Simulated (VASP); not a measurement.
```xyz
9
Lattice="2.4731 -4.2835 0.0000 2.4731 4.2835 0.0000 0.0000 0.0000 4.6182" Properties=species:S:1:pos:R:3 pbc="T T T"
Hf    0.0000    0.0000    0.0000
Li    2.4729   -1.4277    2.3091
Li    2.4734    1.4277    2.3091
F     1.6624   -2.8794    1.1795
F     1.6624    2.8794    1.1795
F     1.6214    0.0000    1.1795
F     3.3249    0.0000    3.4387
F     0.8107    1.4041    3.4387
F     0.8107   -1.4041    3.4387
```

Space group P-31m; computed pressure about 4 GPa in this cell.

Theory: VASP, Kohn-Sham DFT of a periodic cell, PBE, VASP PAW PBE potentials, recommended.

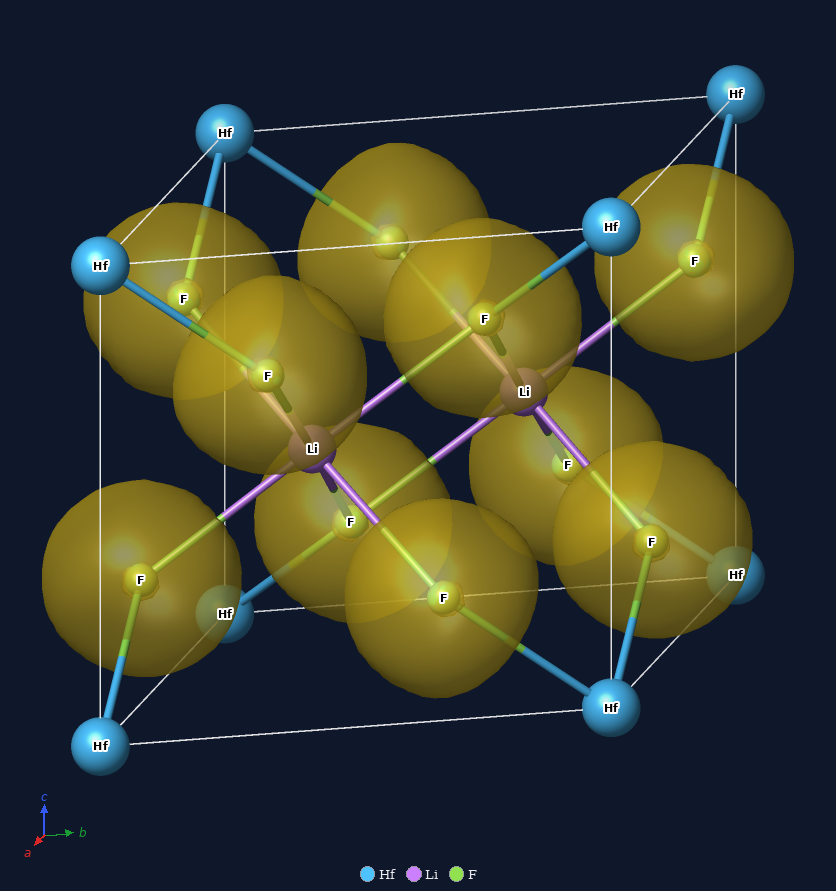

Li2HfF6. Isosurface of the ELF at 0.6 (yellow), seen slightly off an axis. Only the valence region is drawn (cores and ρ < 0.01 e/Å³ removed). Sticks mark near contacts.

Core electrons are frozen (PAW), and the valence fields are smoothed inside the atomic spheres.

**Identify the bonds, lone pairs and shells in this picture.**

At this value the surface marks out six regions wrapped around F (the valence shell of each), counted in one cell of 9 atoms. Regions shared between cells count once. Profiles from the grid: Hf–F (2.01 Å): the ELF peaks at about 0.80 in the valence shell of F, 0.6 Å from its nucleus, and drops to about 0.20 between the two atoms; no localised pair shows between them. Li–F (2.01 Å): the ELF peaks at about 0.85 in the valence shell of F, 0.6 Å from its nucleus, and is about 0.40 at the midpoint; an ionic contact with no shared pair.

The PBE single point behind this (9 atoms in its input) took 4.5 min on one MPI rank of Intel Xeon 6975P-C (Granite Rapids). The command was `mpirun -np 1 vasp_std > vasp.out`. The host was shared with other jobs, which can slow a run.
